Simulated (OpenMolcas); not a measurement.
**SnH$_{2}$F$_{2}$: energy and gradient calculation (part 1 of 2)**

System: SnH$_{2}$F$_{2}$, SMILES [F][SnH2][F].
Method: BP86/def2-TZVP, RKS (OpenMolcas 26.06).

The geometry comes from this level: PBE0-D4/def2-TZVP.

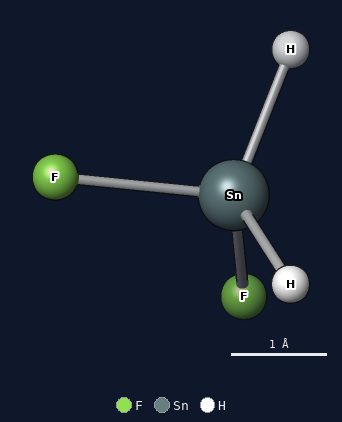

Fig. 1: The structure as given in the input (ball-and-stick view, seen at a tilt). Sticks mark near contacts. Bond lengths as drawn: F–Sn 1.91 Å and H–Sn 1.69 Å.

**The input**
```
* F2H2Sn Kohn-Sham DFT
>>> EXPORT MOLCAS_PRINT=2
&GATEWAY
BasLib
$CurrDir
Coord
5
bohr
F     -0.64912092    -0.67330942     3.29076907
Sn     0.24358570    -0.13832795    -0.16289439
F     -2.32663080     2.09891881    -1.34624089
H     -0.16516206    -2.92359529    -1.68015550
H      2.99181440     1.49685206    -0.17952398
Basis
def2-TZVP
Group
NoSym
&SEWARD
GridInput
Grid=UltraFine
End of Grid
&SCF
KSDFT
2
1.0 GGA_X_B88
1.0 GGA_C_P86
Thresholds
1e-10 1e-07 1e-07 1e-05
PrOrbitals
1 2
&ALASKA
```

Launched with:
```bash
export MOLCAS_MEM=1860
pymolcas mol.inp > mol.log
```

**The program's output**
```
--- Start Module: gateway ---

                                              &GATEWAY

                       available to each process: 1.9 GB of memory, 1 thread

 Basis Set     1 Label: F.DEF2-TZVP
 Basis set is read from library:.
 basistype.tbl is not found

 Basis Set     2 Label: SN.DEF2-TZVP
 Basis set is read from library:.
 basistype.tbl is not found

 Basis Set     3 Label: F.DEF2-TZVP
 Basis set is read from library:.
 basistype.tbl is not found

 Basis Set     4 Label: H.DEF2-TZVP
 Basis set is read from library:.
 basistype.tbl is not found

++    Symmetry information:
      ---------------------

                    Character Table for C1

                             E
                    a        1  x, y, xy, Rz, z, xz, Ry, yz, Rx, I
--

++    Basis set information:
      ----------------------

      Basis set label: F.DEF2-TZVP.........

      Electronic valence basis set:
      ------------------
      Associated Effective Charge   9.000000 au
      Associated Actual Charge      9.000000 au
      Nuclear Model: Point charge

      Shell  nPrim  nBasis  Cartesian Spherical Contaminant
         s      11       5        X
         p       6       3        X
         d       2       2                 X
         f       1       1                 X

      Basis set label: SN.DEF2-TZVP....ECP.....

      Electronic valence basis set:
      ------------------
      Associated Effective Charge  22.000000 au
      Associated Actual Charge     50.000000 au
      Nuclear Model: Point charge

      Shell  nPrim  nBasis  Cartesian Spherical Contaminant
         s      10       6        X
         p       9       5        X
         d       8       3                 X
         f       2       2                 X

      Pseudo Potential specification:
      =======================================

      Number of Core Electrons:  28

      Potential  nTerms
           H       2
         s-H       4
         p-H       6
         d-H       6

      Effective Core Potential specification:
      =======================================

      Basis set label: F.DEF2-TZVP.........

      Electronic valence basis set:
      ------------------
      Associated Effective Charge   9.000000 au
      Associated Actual Charge      9.000000 au
      Nuclear Model: Point charge

      Shell  nPrim  nBasis  Cartesian Spherical Contaminant
         s      11       5        X
         p       6       3        X
         d       2       2                 X
         f       1       1                 X

      Basis set label: H.DEF2-TZVP.........

      Electronic valence basis set:
      ------------------
      Associated Effective Charge   1.000000 au
      Associated Actual Charge      1.000000 au
      Nuclear Model: Point charge

      Shell  nPrim  nBasis  Cartesian Spherical Contaminant
         s       5       3        X
         p       1       1        X
--

++    Molecular structure info:
      -------------------------

                    ************************************************
                    **** Cartesian Coordinates / bohr, angstrom ****
                    ************************************************

     Center  Label                x              y              z                     x              y              z
        1      F1              -0.649121      -0.673309       3.290769             -0.343500      -0.356300       1.741400
        2      SN2              0.243586      -0.138328      -0.162894              0.128900      -0.073200      -0.086200
        3      F3              -2.326631       2.098919      -1.346241             -1.231200       1.110700      -0.712400
        4      H4              -0.165162      -2.923595      -1.680155             -0.087400      -1.547100      -0.889100
        5      H5               2.991814       1.496852      -0.179524              1.583200       0.792100      -0.095000

                    ***************************************
                    *    InterNuclear Distances / bohr    *
                    ***************************************

               1 F1            2 SN2           3 F3            4 H4            5 H5
    1 F1       0.000000
    2 SN2      3.607066        0.000000
    3 F3       5.656956        3.607159        0.000000
    4 H4       5.477964        3.197948        5.478056        0.000000
    5 H5       5.478042        3.197945        5.478099        5.635490        0.000000

                    *******************************************
                    *    InterNuclear Distances / angstrom    *
                    *******************************************

               1 F1            2 SN2           3 F3            4 H4            5 H5
    1 F1       0.000000
    2 SN2      1.908777        0.000000
    3 F3       2.993532        1.908826        0.000000
    4 H4       2.898814        1.692281        2.898862        0.000000
    5 H5       2.898855        1.692280        2.898885        2.982173        0.000000
--

            Nuclear Potential Energy            144.60973718 au

--- Stop Module: gateway /rc=_RC_ALL_IS_WELL_ ---

--- Start Module: seward ---

                                              &SEWARD

                       available to each process: 1.9 GB of memory, 1 thread

               SEWARD will generate:
                  Multipole Moment integrals up to order  2
                  Kinetic Energy integrals
                  Nuclear Attraction integrals (point charge)
                  One-Electron Hamiltonian integrals modified with ECP contributions
                  Velocity integrals
                  Pseudo Potential integrals
                  Orbital angular momentum around ( -0.1531   0.0567   0.0972 )
                  Velocity quadrupole around ( -0.1531   0.0567   0.0972 )
                  Two-Electron Repulsion integrals

                   Integrals are discarded if absolute value <: 1.00E-14
                   Integral cutoff threshold is set to       <: 1.00E-16

            Nuclear Potential Energy            144.60973718 au

      Basis set specifications :
      Symmetry species         a
      Basis functions          124

--- Stop Module: seward /rc=_RC_ALL_IS_WELL_ ---
--- Module seward spent 6 seconds ---

--- Start Module: scf ---

                                                &SCF

                       available to each process: 1.9 GB of memory, 1 thread

 ###############################################################################
 ###     Minimized-density-differences option turned off!                    ###
 ###############################################################################
++    Input section:
      --------------

      Header of the integral files:

      Cartesian coordinates in angstrom:
      -----------------------------------------------------
      No.  Label        X            Y            Z
      -----------------------------------------------------
       1   F1        -0.34350000  -0.35630000   1.74140000
       2   SN2        0.12890000  -0.07320000  -0.08620000
       3   F3        -1.23120000   1.11070000  -0.71240000
       4   H4        -0.08740000  -1.54710000  -0.88910000
       5   H5         1.58320000   0.79210000  -0.09500000
      -----------------------------------------------------
      Nuclear repulsion energy =  144.60973718
--

++    Orbital specifications:
      -----------------------

      Symmetry species               1
                                     a
      Frozen orbitals                0
      Occupied orbitals             21
      Secondary orbitals           103
      Deleted orbitals               0
      Total number of orbitals     124
      Number of basis functions    124
--

      Molecular charge                           0.000

      Numerical integration parameters
      --------------------------------
      Radial quadrature type:                         MHL
      Size of radial grid:                            99
      Lebedev angular grid:                           41
      Angular grid pruned with the crowding factor:  1.00E+10
                                 and fading factor:  1.00E+01
      Screening threshold for integral computation:   1.00E-11
      Radial quadrature accuracy:                     1.00E-25
      Maximum batch size:                             128
      AO values are stored on disk
      The same grid will be used for all iterations.

      DFT functional specifications
      -----------------------------
      Using Libxc version: 6.2.2
      Please cite the following reference:
      S. Lehtola, C. Steigemann, M. J.T. Oliveira, and M. A.L. Marques.,  SoftwareX 7, 1–5 (2018) doi:10.1016/j.softx.2017.11.002

      * Becke 88
        - A. D. Becke.,  Phys. Rev. A 38, 3098 (1988) doi:10.1103/PhysRevA.38.3098
      * Perdew 86
        - J. P. Perdew.,  Phys. Rev. B 33, 8822 (1986) doi:10.1103/PhysRevB.33.8822

++    Optimization specifications:
      ----------------------------

      SCF Algorithm: Conventional
      D(i)-D(i-1) density differences are used
      Number of density matrices in core                 5
      Maximum number of NDDO SCF iterations            400
      Maximum number of HF SCF iterations              400
      Threshold for SCF energy change             1.00E-10
      Threshold for density matrix                1.00E-07
      Threshold for Fock matrix                   1.00E-07
      Threshold for linear dependence             1.00E-09
      Threshold at which DIIS is turned on        1.50E-01
      Maximum depth in the DIIS procedure                5
      Maximum depth in the BFGS Hessian update          30
      Threshold at which QNR/C2DIIS is turned on  7.50E-02
      Threshold for Norm(delta) (QNR/C2DIIS)      1.00E-05
      All orbitals punched on: SCFORB
--

      Input vectors read from INPORB
      Orbital file label: *Guess orbitals

++ Convergence information
                                   [...]      iterations: Energy and convergence statistics

Iter     Tot. [...]      One-elec.       Two-elec.     Energy      Max Dij or  Max Fij      DNorm      TNorm      AccCon     Time
         Energy          Energy          Energy        Change      Delta Norm                                                in Sec.
   1  -380.186835291  -944.355740880   419.559168413   0.00E+00    6.97E-01*   1.23E+01*    5.11E+01   2.28E+02   None         2.
   2  -412.675817933  -981.062926453   423.777371344  -3.25E+01*   7.30E-01*   4.58E-01*    3.79E+01   2.28E+02   EDIIS        1.
   3  -410.125734846  -986.320233944   431.584761921   2.55E+00*   4.02E-01*   2.52E-01*    8.71E+00   2.32E+02   EDIIS        1.
   4  -415.221751845  -987.671838768   427.840349747  -5.10E+00*   4.50E-01*   8.71E-02*    3.03E+00   2.30E+02   EDIIS        1.
   5  -414.838137119  -977.782266512   418.334392217   3.84E-01*   9.07E-02*   4.99E-02*    2.21E+00   2.27E+02   EDIIS        1.
   6  -415.430654462  -984.959369760   424.918978122  -5.93E-01*   6.72E-02*   1.91E-02*    6.15E-01   2.29E+02   c2DIIS       1.
   7  -415.438839247  -983.609600903   423.561024480  -8.18E-03*   1.02E-01*   1.61E-02*    5.19E-01   2.29E+02   QNRc2DIIS    1.
   8  -415.434517213  -986.938746605   426.894492216   4.32E-03*   5.90E-02*   2.30E-02*    5.75E-01   2.30E+02   QNRc2DIIS    1.
   9  -415.443609192  -985.048484812   424.995138444  -9.09E-03*   1.52E-02*   6.79E-03*    2.57E-01   2.29E+02   QNRc2DIIS    1.
  10  -415.444455468  -985.015769684   424.961577039  -8.46E-04*   1.28E-03*   4.22E-04*    8.63E-02   2.29E+02   QNRc2DIIS    1.
  11  -415.444459794  -985.023954035   424.969757064  -4.33E-06*   1.72E-04*   1.30E-04*    8.43E-03   2.29E+02   QNRc2DIIS    1.
  12  -415.444460009  -985.023398466   424.969201281  -2.15E-07*   5.98E-04*   9.65E-05*    1.04E-03   2.29E+02   QNRc2DIIS    1.
  13  -415.444460290  -985.022953485   424.968756019  -2.81E-07*   1.32E-04*   5.95E-05*    3.75E-03   2.29E+02   QNRc2DIIS    1.
  14  -415.444460343  -985.023653253   424.969455734  -5.27E-08*   2.12E-05*   7.77E-06*    5.01E-04   2.29E+02   QNRc2DIIS    1.
  15  -415.444460344  -985.023439152   424.969241632  -8.26E-10*   3.00E-06    1.13E-06*    1.21E-04   2.29E+02   QNRc2DIIS    1.
  16  -415.444460344  -985.023393214   424.969195694  -1.78E-11    4.79E-07    3.12E-07*    1.66E-05   2.29E+02   QNRc2DIIS    1.
  17  -415.444460344  -985.023405142   424.969207622  -7.73E-12    5.21E-08    1.69E-08     3.18E-06   2.29E+02   QNRc2DIIS    1.

       Convergence after  17 Iterations
--

 *****************************************************************************************************************************
 *                                             SCF/KS-DFT Program, Final results                                             *
 *                                                       Final Results                                                       *
 *****************************************************************************************************************************

::    Total KS-DFT energy                            -415.4444603440
      One-electron energy                            -985.0234051417
      Two-electron energy                             424.9692076216
      Nuclear repulsion energy                        144.6097371761
      Kinetic energy (interpolated)                   282.8289591896
      Virial theorem                                    1.4688894006
      Total spin, S(S+1)                                0.0000000000
      Total spin, S                                     0.0000000000
      Max non-diagonal density matrix element           0.0000000385
      Max non-diagonal Fock matrix element              0.0000000055

      All orbitals with orbital energies smaller than  E(LUMO)+0.5 are printed

++    Molecular orbitals:
      -------------------

      Title: RKS-DFT orbitals

      Molecular orbitals for symmetry species 1: a
```

Timing: the OpenMolcas run behind this (5 atoms in its input) took 45 s (wall time) on one thread of Arm Neoverse V2. The host was shared with other jobs.
